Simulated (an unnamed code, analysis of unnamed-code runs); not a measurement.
# Charge state +1 of Sn_Li in LiF (Fm-3m)

Aim: the structure, spin and electronic states of Sn_Li in LiF (Fm-3m) with charge +1. The model is a cell of 64 host atoms with 1 Li taken out and 1 Sn put in.

Calculated with the unnamed code; plane-wave PAW DFT, r2SCAN; relaxation and single points of a defect supercell at fixed charge in a uniform background.

## Step 1: The starting structure

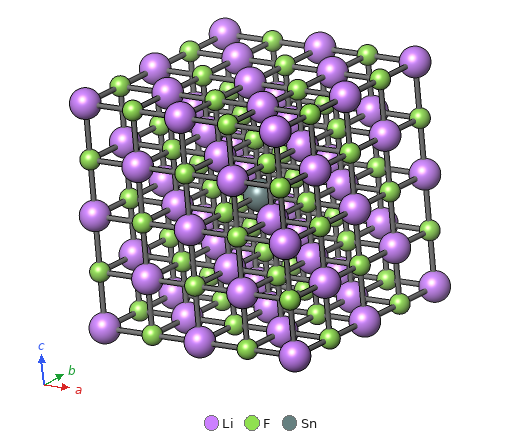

Start, viewed slightly off an axis; lithium purple, fluorine green, tin teal. Some periodic images of atoms are drawn too.

The cell holds 64 atoms: 31 Li, 32 F and 1 Sn. Cell: a = 7.979 Å, b = 7.979 Å, c = 7.979 Å, α = 90.0°, β = 90.0°, γ = 90.0°. It derives from LiF (space group Fm-3m). Nearest the centre at fractional (0.500, 0.500, 0.500): Sn57 at 0.00 Å, F31 at 1.99 Å, F61 at 1.99 Å, F53 at 1.99 Å, F63 at 1.99 Å, F62 at 1.99 Å, F46 at 1.99 Å, Li12 at 2.82 Å. The cell carries charge +1.

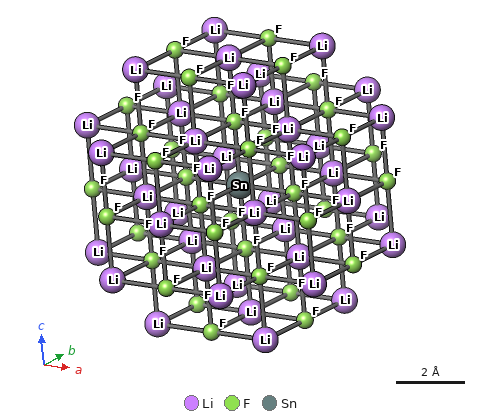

The atoms within 5 Å of the centre.

Structure file:

```xyz
64
Lattice="7.9793 0.0000 0.0000 0.0000 7.9793 0.0000 0.0000 0.0000 7.9793" Properties=species:S:1:pos:R:3 pbc="T T T"
Li    0.0000    0.0000    0.0000
Li    0.0000    1.9948    1.9948
Li    1.9948    0.0000    1.9948
Li    1.9948    1.9948    0.0000
F     0.0000    0.0000    1.9948
F     0.0000    1.9948    0.0000
F     1.9948    0.0000    0.0000
F     1.9948    1.9948    1.9948
Li    0.0000    0.0000    3.9896
Li    0.0000    1.9948    5.9845
Li    1.9948    0.0000    5.9845
Li    1.9948    1.9948    3.9896
F     0.0000    0.0000    5.9845
F     0.0000    1.9948    3.9896
F     1.9948    0.0000    3.9896
F     1.9948    1.9948    5.9845
Li    0.0000    3.9896    0.0000
Li    0.0000    5.9845    1.9948
Li    1.9948    3.9896    1.9948
Li    1.9948    5.9845    0.0000
F     0.0000    3.9896    1.9948
F     0.0000    5.9845    0.0000
F     1.9948    3.9896    0.0000
F     1.9948    5.9845    1.9948
Li    0.0000    3.9896    3.9896
Li    0.0000    5.9845    5.9845
Li    1.9948    3.9896    5.9845
Li    1.9948    5.9845    3.9896
F     0.0000    3.9896    5.9845
F     0.0000    5.9845    3.9896
F     1.9948    3.9896    3.9896
F     1.9948    5.9845    5.9845
Li    3.9896    0.0000    0.0000
Li    3.9896    1.9948    1.9948
Li    5.9845    0.0000    1.9948
Li    5.9845    1.9948    0.0000
F     3.9896    0.0000    1.9948
F     3.9896    1.9948    0.0000
F     5.9845    0.0000    0.0000
F     5.9845    1.9948    1.9948
Li    3.9896    0.0000    3.9896
Li    3.9896    1.9948    5.9845
Li    5.9845    0.0000    5.9845
Li    5.9845    1.9948    3.9896
F     3.9896    0.0000    5.9845
F     3.9896    1.9948    3.9896
F     5.9845    0.0000    3.9896
F     5.9845    1.9948    5.9845
Li    3.9896    3.9896    0.0000
Li    3.9896    5.9845    1.9948
Li    5.9845    3.9896    1.9948
Li    5.9845    5.9845    0.0000
F     3.9896    3.9896    1.9948
F     3.9896    5.9845    0.0000
F     5.9845    3.9896    0.0000
F     5.9845    5.9845    1.9948
Sn    3.9896    3.9896    3.9896
Li    3.9896    5.9845    5.9845
Li    5.9845    3.9896    5.9845
Li    5.9845    5.9845    3.9896
F     3.9896    3.9896    5.9845
F     3.9896    5.9845    3.9896
F     5.9845    3.9896    3.9896
F     5.9845    5.9845    5.9845
```

The host's dielectric constants go in as inputs: 2.09 for the electrons alone, 9.00 with the ions, computed on the host (DFPT, PBEsol, on the r2SCAN cell), and a cell off the functional's own equilibrium shifts the ionic part.

The cell's shortest repeat is 8.0 Å.

## Step 2: Relaxing the atoms, r2SCAN

Each atom starts 0.05 Å or so off its site in a random direction: a symmetric start keeps its symmetry, and would miss off-centre moves and Jahn–Teller distortions. Forces are taken at the zone centre alone. The cell holds 1 electron fewer than the neutral one, with a uniform background that keeps it neutral on the whole.

Input file qp1.relax_smeared/input.yaml:

```yaml
crystal:
  lattice:
    - [3.98963446, 0.0, 0.0]
    - [0.0, 3.98963446, 0.0]
    - [0.0, 0.0, 3.98963446]
  atoms:
    - { symbol: Li, position: [0.0, 0.0, 0.0] }
    - { symbol: Li, position: [0.0, 0.5, 0.5] }
    - { symbol: Li, position: [0.5, 0.0, 0.5] }
    - { symbol: Li, position: [0.5, 0.5, 0.0] }
    - { symbol: F, position: [0.0, 0.0, 0.5] }
    - { symbol: F, position: [0.0, 0.5, 0.0] }
    - { symbol: F, position: [0.5, 0.0, 0.0] }
    - { symbol: F, position: [0.5, 0.5, 0.5] }
  supercell: [2, 2, 2]
  defects: [{ substitution: { at: 56, symbol: Sn } }]
total_charge: 1
basis:
  ecutwfc: 500
  xc_grid: 2
hamiltonian:
  xc: r2scan
kpoints:
  mp_grid: { grid: [1, 1, 1] }
scf:
  occupations: { method: fermi_dirac, width: 0.01 }
  max_iter: 60
output:
  forces: true
  charged_corrections: { epsilon: 2.09, static_epsilon: 9.0 }
relax:
  f_tol: 0.01
  max_steps: 80
  random_displacement: { amplitude: 0.05, seed: 4718 }
checkpoint:
  write: "../qp1.relax_smeared.run"
  compress: false
  write_wavefunctions: true
  write_every: 100000
```

On the command line:

```bash
dft run input.yaml --threads 4 --pin off --max-ram 14131MiB --backend cpu --events-out ev --progress --plain --runs-dir out
```

Numbers of over 12 decimals in the logs are rounded to 6 here.

The log of the run:

```text
[... repeated set-up lines and file paths are left out, and long positions are rounded to six places ...]
Engine: dft, aarch64-unknown-linux-gnu
Pseudopotentials: kind: paw
Pseudopotential: Li, paw, valence charge 3, recommended cutoff 500 eV (meta_gga), Li.paw
Pseudopotential: F, paw, valence charge 7, recommended cutoff 500 eV (meta_gga), F.paw
Pseudopotential: Sn, paw, valence charge 14, recommended cutoff 500 eV (meta_gga), Sn.paw
Functional definition: r2SCAN
  parameter k0 = 0.174
  parameter k1 = 0.065
  parameter a1 = 4.9479
  exchange = r2scan_x(k0 = k0, k1 = k1, a1 = a1)
  correlation = r2scan_c
Crystal: 64 atoms, lattice volume = 508.030 Å³
Basis set: ecut = 500 eV, 12965 PW (Γ), exchange–correlation on 120×120×120 points (8 copies of the dense FFT grid, shifted against one another)
Bands: 229, of which v1, the nominal top of the filled ones, is band 165 counted from 1 (164 counted from 0)
Symmetry: 1 space group operations
k-points: 1
Non-local potential: Li, projectors of the file, l = 0: 3, l = 1: 2, l = 2: 1
Non-local potential: F, projectors of the file, l = 0: 2, l = 1: 2, l = 2: 1
Non-local potential: Sn, projectors of the file, l = 0: 2, l = 1: 2, l = 2: 2, l = 3: 2
PAW form: soft (Blöchl's): semilocal exchange-correlation on the pseudo side does not see the compensation charge
PAW frozen core: F, regenerated for the run's functional (the file was generated under x = pbe(κ = 0.804, μ = 0.219515), c = pbe(β = 0.066725))
PAW frozen core: Sn, regenerated for the run's functional (the file was generated under x = pbe(κ = 0.804, μ = 0.219515), c = pbe(β = 0.066725))
PAW one-centre angular grid: Li, 302 points (default); XC on 327 of its mesh's 2665 points in the sphere
PAW one-centre angular grid: F, 302 points (default); XC on 160 Gauss nodes
PAW one-centre angular grid: Sn, 590 points (default); XC on 249 of its mesh's 2787 points in the sphere
Initial density: superposition of atomic densities (neutral atoms scaled as one to the charged cell's electrons: chi_scale 0, normalization atom), corrected by the library's trained network
Initial wavefunctions: pseudopotential atomic-orbital guess
Functional: x = r2scan, c = r2scan; τ floored in thin density (d = 2e-4 eV/Å³)
SCF iter   1: F=—  HF=-38412.824107 eV  |F-HF|=—  |Δ(HF+E_count)|=         —  Δρ=1.62e-2  dr2=1.06e0  dr2_τ=1.37e0  ethr=1.77e-3  ⟨swp⟩=5.0  Hψ=900  notcnv=0  defer=47
preconditioner: auto → Resta (q_TF=auto, 2.539 Å⁻¹)  ε∞=2.8  [insulator: Δε(μ)=3.873 eV  Ē_g=17.239 eV  σ=0.010 eV  W_gap=1.00  n_scr=146 (ndim 8)  ℏωp=22.9 eV  f_vac=0.000  D(μ)=0.00/eV (n_scr^D=0)  ε∞_Penn≈2.8]
SCF iter   2: F=—  HF=-38413.974922 eV  |F-HF|=—  |Δ(HF+E_count)|=    1.15e0  Δρ=5.21e-3  dr2=7.91e-2  dr2_τ=1.80e-2  ethr=3.22e-4  ⟨swp⟩=3.0  Hψ=405  notcnv=0  defer=60
SCF iter   3: F=—  HF=-38413.985496 eV  |F-HF|=—  |Δ(HF+E_count)|=   1.06e-2  Δρ=2.34e-3  dr2=1.54e-2  dr2_τ=1.74e-3  ethr=2.40e-5  ⟨swp⟩=3.0  Hψ=278  notcnv=0  defer=60
SCF iter   4: F=—  HF=-38413.985312 eV  |F-HF|=—  |Δ(HF+E_count)|=   1.84e-4  Δρ=3.75e-4  dr2=3.91e-4  dr2_τ=7.81e-5  ethr=4.67e-6  ⟨swp⟩=2.0  Hψ=270  notcnv=0  defer=60
SCF iter   5: F=—  HF=-38413.985193 eV  |F-HF|=—  |Δ(HF+E_count)|=   1.20e-4  Δρ=1.33e-4  dr2=5.10e-5  dr2_τ=9.24e-6  ethr=1.18e-7  ⟨swp⟩=2.0  Hψ=303  notcnv=0  defer=60
SCF iter   6: F=—  HF=-38413.985214 eV  |F-HF|=—  |Δ(HF+E_count)|=   2.16e-5  Δρ=3.68e-5  dr2=4.28e-6  dr2_τ=6.19e-7  ethr=1.55e-8  ⟨swp⟩=2.0  Hψ=363  notcnv=0  defer=60
SCF iter   7: F=-38413.985215 eV  HF=-38413.985215 eV  |F-HF|=6.23e-8  |Δ(HF+E_count)|=   4.25e-7  Δρ=8.37e-6  dr2=2.63e-7  dr2_τ=3.26e-8  ethr=7.58e-10  ⟨swp⟩=4.0  Hψ=628  notcnv=0
SCF 1 converged in 7 iterations: F = -38413.985215 eV  dr2 = 2.63e-7
  greatest PAW one-centre occupation: 0.999 electrons in one spin orbital (limit 2), on the Li atom at site 26 (counted from 0), in its partial waves of l = 0
relax step   1: F+E_penalty+E_count = -38413.98521488 eV  Δ(F+E_penalty+E_count) = +0.000e0 eV  max|allowed force component| = 6.247e0 eV/Å  Δτ_max = 0.0000 Å  (7 SCF iters, dr2 threshold 2.50e-6 eV, accepted)
[... the SCF cycles and remarks between the steps are left out from here to the last step ...]
relax step   2: F+E_penalty+E_count = -38418.14972194 eV  Δ(F+E_penalty+E_count) = -4.165e0 eV  max|allowed force component| = 1.765e0 eV/Å  Δτ_max = 0.1724 Å  (6 SCF iters, dr2 threshold 1.00e-4 eV, accepted)
relax step   3: F+E_penalty+E_count = -38419.19553452 eV  Δ(F+E_penalty+E_count) = -1.046e0 eV  max|allowed force component| = 6.074e-2 eV/Å  Δτ_max = 0.1304 Å  (7 SCF iters, dr2 threshold 1.00e-4 eV, accepted)
relax step   4: F+E_penalty+E_count = -38419.19553534 eV  Δ(F+E_penalty+E_count) = -8.218e-7 eV  max|allowed force component| = 6.124e-2 eV/Å  Δτ_max = 0.0000 Å  (4 SCF iters, accepted)
relax step   5: F+E_penalty+E_count = -38419.20107730 eV  Δ(F+E_penalty+E_count) = -5.542e-3 eV  max|allowed force component| = 2.272e-1 eV/Å  Δτ_max = 0.2000 Å  (8 SCF iters, dr2 threshold 2.34e-7 eV, accepted)
relax step   6: F+E_penalty+E_count = -38419.24182241 eV  Δ(F+E_penalty+E_count) = -4.075e-2 eV  max|allowed force component| = 1.401e-1 eV/Å  Δτ_max = 0.1252 Å  (6 SCF iters, dr2 threshold 5.16e-5 eV, accepted)
relax step   7: F+E_penalty+E_count = -38419.24669607 eV  Δ(F+E_penalty+E_count) = -4.874e-3 eV  max|allowed force component| = 2.446e-2 eV/Å  Δτ_max = 0.0328 Å  (5 SCF iters, dr2 threshold 7.47e-6 eV, accepted)
SCF iter   1: F=—  HF=-38419.246069 eV  |F-HF|=—  |Δ(HF+E_count)|=         —  Δρ=6.06e-4  dr2=1.90e-3  dr2_τ=1.21e-2  ethr=6.20e-6  ⟨swp⟩=5.0  Hψ=608  notcnv=0  defer=60
SCF iter   2: F=—  HF=-38419.247039 eV  |F-HF|=—  |Δ(HF+E_count)|=   9.70e-4  Δρ=2.45e-4  dr2=1.29e-4  dr2_τ=2.70e-5  ethr=5.75e-7  ⟨swp⟩=3.0  Hψ=403  notcnv=0  defer=60
SCF iter   3: F=—  HF=-38419.247068 eV  |F-HF|=—  |Δ(HF+E_count)|=   2.83e-5  Δρ=1.03e-4  dr2=2.77e-5  dr2_τ=3.90e-6  ethr=3.92e-8  ⟨swp⟩=2.0  Hψ=301  notcnv=0  defer=60
SCF iter   4: F=—  HF=-38419.246943 eV  |F-HF|=—  |Δ(HF+E_count)|=   1.25e-4  Δρ=3.06e-5  dr2=2.90e-6  dr2_τ=3.96e-7  ethr=8.41e-9  ⟨swp⟩=2.0  Hψ=306  notcnv=0  defer=60
SCF iter   5: F=—  HF=-38419.246944 eV  |F-HF|=—  |Δ(HF+E_count)|=   8.94e-7  Δρ=9.62e-6  dr2=2.39e-7  dr2_τ=1.73e-8  ethr=8.78e-10  ⟨swp⟩=2.0  Hψ=303  notcnv=0  defer=60
SCF iter   6: F=-38419.246944 eV  HF=-38419.246944 eV  |F-HF|=1.11e-9  |Δ(HF+E_count)|=   5.16e-8  Δρ=1.75e-6  dr2=1.01e-8  dr2_τ=1.15e-9  ethr=3.03e-11  ⟨swp⟩=5.0  Hψ=661  notcnv=0
SCF 8 converged in 6 iterations: F = -38419.246944 eV  dr2 = 1.01e-8
relax step   8: F+E_penalty+E_count = -38419.24694397 eV  Δ(F+E_penalty+E_count) = -2.479e-4 eV  max|allowed force component| = 1.672e-3 eV/Å  Δτ_max = 0.0058 Å  (6 SCF iters, accepted)
NSCF: frozen V_eff on 1 k-points
the band table was solved once a step of the walk had ended and its energy, with any forces and stress, was formed, with the checks that follow a solve (956 applications of the Hamiltonian). They found nothing against the state; [...]
iter 1 solved again at ethr=3.06e-12 eV; its pass at ethr=3.10e-3 eV (dr2=1.01e-8 eV) is discarded
SCF iter   1: F=—  HF=-38419.246944 eV  |F-HF|=—  |Δ(HF+E_count)|=         —  Δρ=1.75e-6  dr2=1.01e-8  dr2_τ=1.15e-9  ethr=3.06e-12  ⟨swp⟩=2.0  Hψ=758  notcnv=0
SCF iter   2: F=-38419.246944 eV  HF=-38419.246944 eV  |F-HF|=1.00e-9  |Δ(HF+E_count)|=   1.08e-9  Δρ=7.08e-7  dr2=1.94e-9  dr2_τ=2.71e-10  ethr=3.06e-12  ⟨swp⟩=3.0  Hψ=495  notcnv=0
SCF 9 converged in 2 iterations: F = -38419.246944 eV  dr2 = 1.94e-9
NSCF: frozen V_eff on 1 k-points
the band table was solved once a step of the walk had ended and its energy, with any forces and stress, was formed, with the checks that follow a solve (761 applications of the Hamiltonian). They found nothing against the state; [...]
SCF converged after 2 iterations
Free energy (F): -38419.246944 eV
Harris-Foulkes:  -38419.246944 eV  (|F-HF|=1.00e-9)
Internal energy: -38419.246944 eV  (E = F + TS)
E sigma→0 (E₀):  -38419.246944 eV
Fermi energy:    7.461496 eV
--- Per-component energies (eV) ---
  E_band       = -3934.785862
  E_kinetic    = 7613.571252
  E_local      = -20836.806682  (includes V_loc(G=0)·N_el)
  E_nonlocal   = 1270.776704
  E_hartree    = 7568.267172
  E_xc         = -3280.110144
  E_vxc        = -4351.650477  (∫ρ·V_xc dr)
  E_paw        = -11335.560553  (= ΣΔE_a)
  E_vpaw       = -3080.071098  (= ΣTr[D̂ρ^β])
  E_aug_tail   = 0.032759  (compensation charges beyond the density's cutoff)
  E_vtau       = 312.827346  (kinetic-family band-sum trace: ∫τ·v_τ [+ j·A + Jᵃ·Aᵃ] dr)
  E_ewald      = -19419.148244
  E_core_change = -0.269209  (= ΣΔE_core)
  E_smearing   = -0.000000  (= −TS)
  E_closure    = 0.000000  (closes the sum)
  E_deformation_potential = 16.558734  (in the stress; not in F)
  Σ components = -38419.246944   (vs F -38419.246944, Δ=0.00e0)
--- Forces (eV/Å), atoms counted from 1 ---
  atom   1  Li     0.00012131    -0.00033998    -0.00020138
  atom   2  Li     0.00025843     0.00037157     0.00055833
  [... 9 atoms left out ...]
  atom  12  Li    -0.00010723    -0.00051605     0.00017306
  [... 18 atoms left out ...]
  atom  31  F     -0.00062368     0.00012219     0.00042833
  [... 2 atoms left out ...]
  atom  34  Li     0.00075701     0.00016110     0.00024345
  [... 7 atoms left out ...]
  atom  42  Li    -0.00013781     0.00023681    -0.00029787
  [... 3 atoms left out ...]
  atom  46  F     -0.00041267    -0.00039848     0.00010369
  [... 6 atoms left out ...]
  atom  53  F     -0.00042740    -0.00009682     0.00007961
  [... 3 atoms left out ...]
  atom  57  Sn    -0.00174891    -0.00018492    -0.00008734
  [... 3 atoms left out ...]
  atom  61  F      0.00015201     0.00030295    -0.00060824
  atom  62  F      0.00006335    -0.00034530     0.00056872
  atom  63  F     -0.00180206     0.00006253     0.00047058
  [... 1 atom left out ...]
  max |Σ_I F_I| component: 1.02e-2 eV/Å
--- Charged-cell corrections in eV (Makov–Payne, q = +1.000 e, ε = 9.000) ---
  F (periodic)     = -38419.246944  (uncorrected; the corrections below are reported, never added to it)
  E_corr1          = +0.284460  (monopole, q²α_M/2εL)
  F Makov-Payne    = -38418.962484  (F + E_corr1; no measured alignment; for a localised charge, not one spread in a band: unchecked)
  no potential alignment in this run, which stands beside a crystal: run the host's input off dft write-host-input, and read the two finished runs by dft place-levels (neither reads a slab, a wire or a sheet, whose cell leaves a vacuum)
--- Band table (eV) ---
  k-point 0: bands = ["-40.7606", "-40.7534", "-40.7520", "-40.5244", [... 221 left out ...] "20.0819", "20.0843", "20.1561", "20.1628"]
--- Relaxed structure (8 steps of the walk, 8 accepted, 0 SCFs on fresh bases) ---
  F+E_penalty+E_count = -38419.24694397 eV   max|allowed force component| = 1.672e-3 eV/Å
  atoms:
    - { symbol: Li, position: [0.001960, -0.000444, -0.001004] }
    - { symbol: Li, position: [-0.000397, 0.247555, 0.247003] }
    [... 9 atoms left out ...]
    - { symbol: Li, position: [0.230782, 0.239989, 0.496218] }
    [... 18 atoms left out ...]
    - { symbol: F, position: [0.209432, 0.483902, 0.483270] }
    [... 2 atoms left out ...]
    - { symbol: Li, position: [0.503106, 0.239862, 0.239331] }
    [... 7 atoms left out ...]
    - { symbol: Li, position: [0.504681, 0.239929, 0.770628] }
    [... 3 atoms left out ...]
    - { symbol: F, position: [0.507365, 0.239486, 0.493344] }
    [... 6 atoms left out ...]
    - { symbol: F, position: [0.507339, 0.493931, 0.239024] }
    [... 3 atoms left out ...]
    - { symbol: Sn, position: [0.486887, 0.515384, 0.514921] }
    [... 3 atoms left out ...]
    - { symbol: F, position: [0.517383, 0.483509, 0.792645] }
    - { symbol: F, position: [0.517349, 0.793082, 0.482930] }
    - { symbol: F, position: [0.762750, 0.493789, 0.493214] }
    [... 1 atom left out ...]
```

Run time: 44 s. Hardware: 4 threads of Arm Neoverse V2, shared host; peak memory 0.9 GiB.

The steps of the relaxation:

| step | energy less that of the first step (eV) | largest force component (eV/Å) |
| --- | --- | --- |
| 1 | 0.0000 | 6.2470 |
| 2 | -4.1645 | 1.7646 |
| 3 | -5.2103 | 0.0607 |
| 4 | -5.2103 | 0.0612 |
| 5 | -5.2159 | 0.2272 |
| 6 | -5.2566 | 0.1401 |
| 7 | -5.2615 | 0.0245 |
| 8 | -5.2617 | 0.0017 |

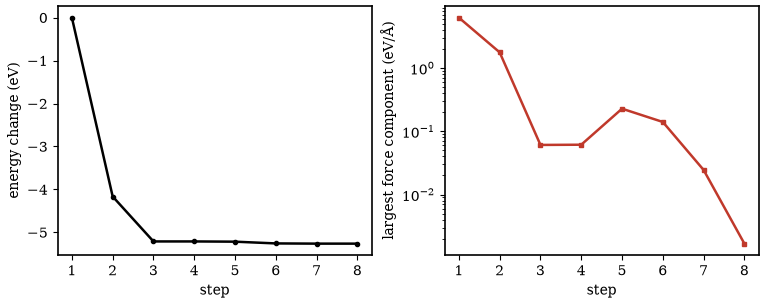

Energy and largest force along the relaxation.

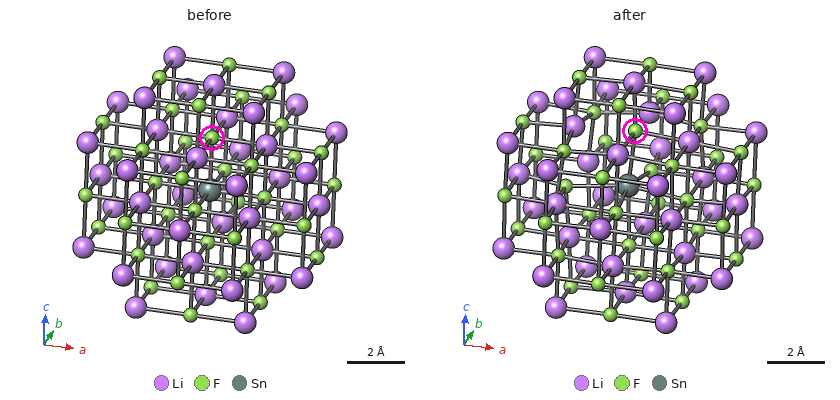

Before and after: the atoms that start within 5 Å of the centre. F61, which moves most, is ringed if it is among them.

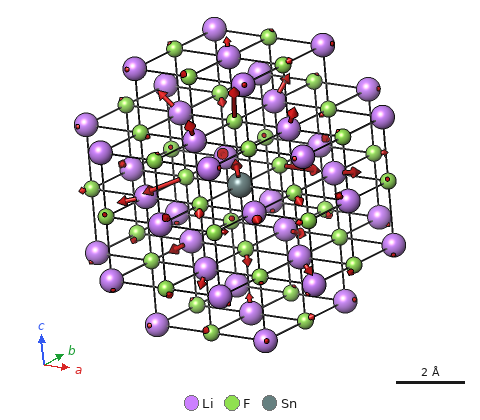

Displacements in the relaxation from the typed sites near the centre, exaggerated, the mean shift taken out; the longest in the cell stands for 0.39 Å.

The atoms that moved most (Å, from the sites as typed, ahead of the random displacement, the mean shift of all atoms taken out):

| atom | dx | dy | dz | length |
| --- | --- | --- | --- | --- |
| F61 | 0.132 | -0.138 | 0.339 | 0.389 |
| F62 | 0.132 | 0.338 | -0.138 | 0.388 |
| F31 | -0.330 | -0.134 | -0.135 | 0.381 |
| Li58 | 0.029 | 0.144 | 0.144 | 0.206 |
| Li27 | -0.141 | -0.030 | 0.145 | 0.205 |
| Li28 | -0.142 | 0.144 | -0.031 | 0.204 |
| Sn57 | -0.111 | 0.117 | 0.117 | 0.199 |
| Li42 | 0.031 | -0.086 | 0.163 | 0.187 |

The largest force component ends at 0.0017 eV/Å, within the tolerance of 0.01 eV/Å. The energy fell by 5.26 eV, counted from the randomly displaced start.

Neighbours of Sn57 at the end:

| atom | distance (Å) |
| --- | --- |
| F53 | 2.214 |
| F46 | 2.214 |
| F63 | 2.215 |
| F31 | 2.242 |
| F62 | 2.244 |
| F61 | 2.244 |
| Li58 | 2.863 |
| Li27 | 2.865 |
| Li28 | 2.866 |

(Part 1 of 2 ends here.)

[Logs are printed without paths, hosts, clocks, repeated set-up lines and the standing remarks that a program may print on its own settings, such as how far it seeks lower states.]

[Hosts, paths, dates, database ids (printed as entryN), source tags and the programs' standing remarks are cut or masked in the printed files.]

[A defect's name tells the site on which it was built; relaxed atoms can leave that site.]

[For some hosts the program warned that the k-mesh of the response run may be too coarse for force constants and the static dielectric constant; such warnings are not shown here.]
